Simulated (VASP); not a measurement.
# Density of states of AlAu₂

AlAu₂ (space group Pnma, No. 62), with a = 6.781 Å, b = 3.235 Å and c = 8.854 Å. Computed with PBEsol in VASP (a plane-wave cutoff of 450 eV and 7 × 14 × 6 k-points). The cell was relaxed with PBEsol. Zero is the Fermi level.

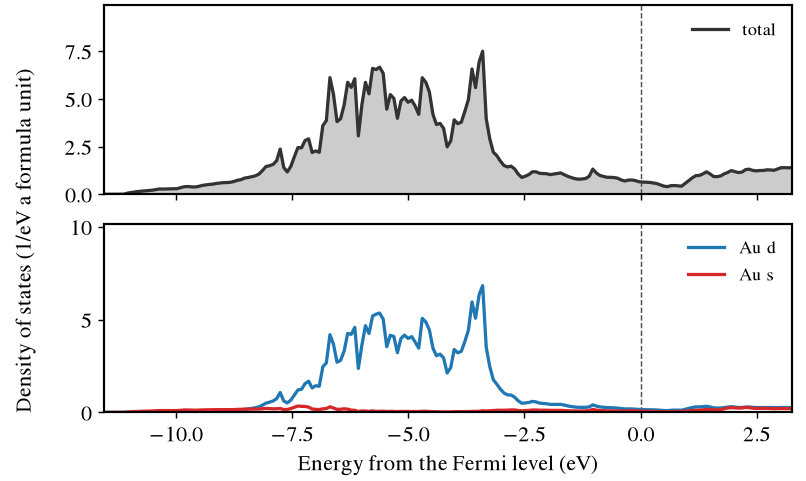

The density of states at the Fermi level is 0.65 per eV and formula unit. From about −11.0 eV up to zero the filled states follow one another without a break and hold 25 electrons a formula unit; taken together they are mostly Au d (about 70 %). Of the uppermost eV alone Au d makes up only about 30 %. Shares are parts of the total, and like the curves by orbital they count only what lies inside spheres round the atoms. Spin–orbit coupling is left out; with Au in the crystal it would split and shift some of these bands. The structure is taken as given: this run doesn't tell whether it is the form that the compound takes at room conditions.

Cost of the run (VASP, SCF and DOS, PBEsol, AlAu2, 12 atoms, k-mesh 7×14×6, cutoff 450 eV): 5.3 min of wall time on 2 MPI ranks of Intel Xeon 6975P-C (Granite Rapids), shared host.
